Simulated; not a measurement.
Run report: C$_{2}$H$_{2}$FSi (charge +1), single-point calculation

C$_{2}$H$_{2}$FSi, charge +1, computed with RKS B3LYP-D4/def2-TZVPP.

The geometry comes from this level: PBE0-D4/def2-TZVP.

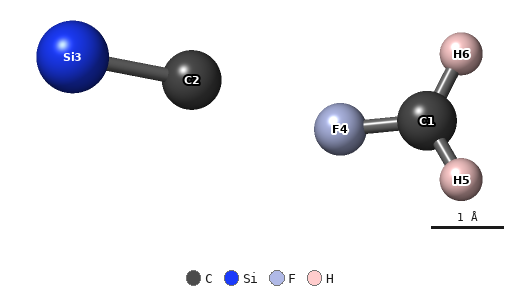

The structure as given in the input (ball-and-stick view, seen at a tilt; atoms are numbered from 1 in the order of the input). Bond lengths as drawn: C–F 1.24 Å, C–H 1.09 Å and C–Si 1.83 Å.

**The input**
```yaml
crystal:
  periodic: [false, false, false]
  atoms:
    - {symbol: C, position_ang: [-0.372375, 1.466326, 0.231634]}
    - {symbol: C, position_ang: [0.504694, -1.942367, -0.300182]}
    - {symbol: Si, position_ang: [1.019149, -3.685672, -0.535068]}
    - {symbol: F, position_ang: [-0.732532, 0.398721, -0.296065]}
    - {symbol: H, position_ang: [0.254475, 2.127949, -0.365415]}
    - {symbol: H, position_ang: [-0.673410, 1.635044, 1.265105]}
basis:
  gaussian: {orbitals: def2-TZVPP}
total_charge: 1
hamiltonian: {xc: {name: B3LYP}, dispersion: d4}
```

Launch command:
```bash
dft run in.yaml --threads 2 --pin off --events-out ev --progress --plain --max-ram 4352MiB
```

**Log**
```
Functional definition: B3LYP
  name "B3LYP"
  cite "Stephens, Devlin, Chabalowski & Frisch, J. Phys. Chem. 98, 11623 (1994) doi:10.1021/j100096a001"
  cite "Becke, Phys. Rev. A 38, 3098 (1988) doi:10.1103/PhysRevA.38.3098"
  cite "Lee, Yang & Parr, Phys. Rev. B 37, 785 (1988) doi:10.1103/PhysRevB.37.785"
  cite "Vosko, Wilk & Nusair, Can. J. Phys. 58, 1200 (1980) doi:10.1139/p80-159"
  parameter a0 = 0.2
  parameter ax = 0.72
  parameter ac = 0.81
  exchange = (1 - a0 - ax)*slater_x + ax*b88_x + a0*exact_x
  correlation = (1 - ac)*vwn_rpa_c + ac*lyp_c
925 factors; their error is unknown
mean field evaluation 1: about -12643.9527 eV, gradient 1.0e2 eV
mean field evaluation 2: about -11461.4527 eV, gradient 3.9e2 eV
mean field evaluation 4: about -12642.9106 eV, gradient 1.2e2 eV
mean field evaluation 8: about -12665.1035 eV, gradient 5.4e1 eV
mean field evaluation 16: about -12685.7001 eV, gradient 7.8e0 eV
mean field evaluation 32: about -12686.0576 eV, gradient 1.2e-3 eV
mean field evaluation 64: about -12685.5185 eV, gradient 7.9e0 eV
mean field evaluation 96: about -12686.0420 eV, gradient 1.0e-1 eV
mean field -12686.05762478 eV, -466.2040187921 hartree, gradient 2.3e-6 eV, S^2 0.000000; 9 other end points of the search recorded, 0 dependent functions left out
reference -12686.05787575 eV, -466.2040280148 hartree; 18, 18 occupied and 145, 145 virtual orbitals, 925 factors
Total energy: -12686.16344903 eV, -466.2079077613 hartree
```

**Results in brief**

```csv
quantity,value
outcome,converged
total energy,−12686.1634 eV
mean-field energy,−12686.0579 eV
dispersion energy,−0.1056 eV
SCF solution under orbital rotations,stable
hardware,"2 threads of Arm Neoverse V2, 23 GiB of memory available, shared host"
wall time,22 s (CPU time 42 s)
peak memory,0.39 GiB
```
